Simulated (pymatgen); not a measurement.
# Replacing Mn by Cu in Mn₂O₃: what the powder lines tell

Mn₂O₃, trigonal, space group R3̄c (No. 167); a = 5.161 Å and c = 14.006 Å (computed by DFT). Kinematic patterns for neutrons of 1 Å, with 40 % of the Mn atoms replaced at random by Cu. Each pattern is scaled to its strongest line.

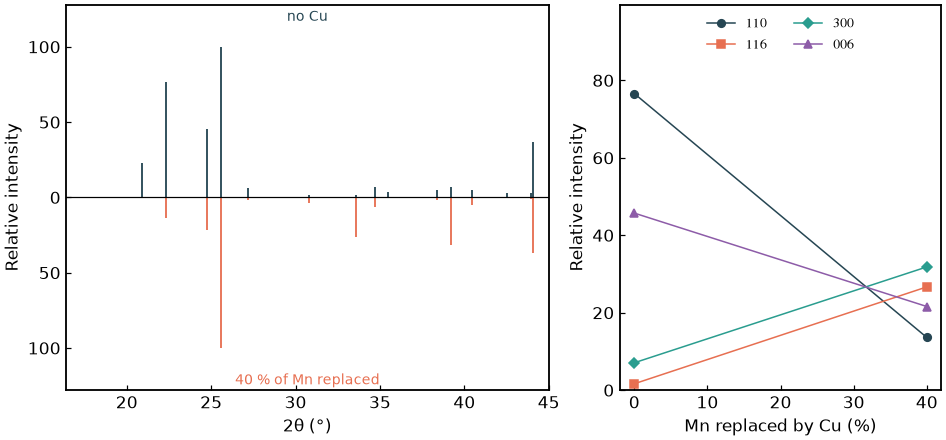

(110) at 22.35° changes most, from 77 % of the strongest line to 14 %. For neutrons Mn has a scattering length of −3.7 fm and Cu one of 7.7 fm, so the site's average goes to 0.8 fm. The cell was kept fixed, so the lines stay where they are; in a real solid solution the lattice constants would change too and shift them. The run says nothing on whether this crystal structure is the stable one.

Run times and hardware (pymatgen, neutron powder pattern, Mn2O3): 2 runs, 2.3 s each, on 1 thread of Arm Neoverse N1, shared host.
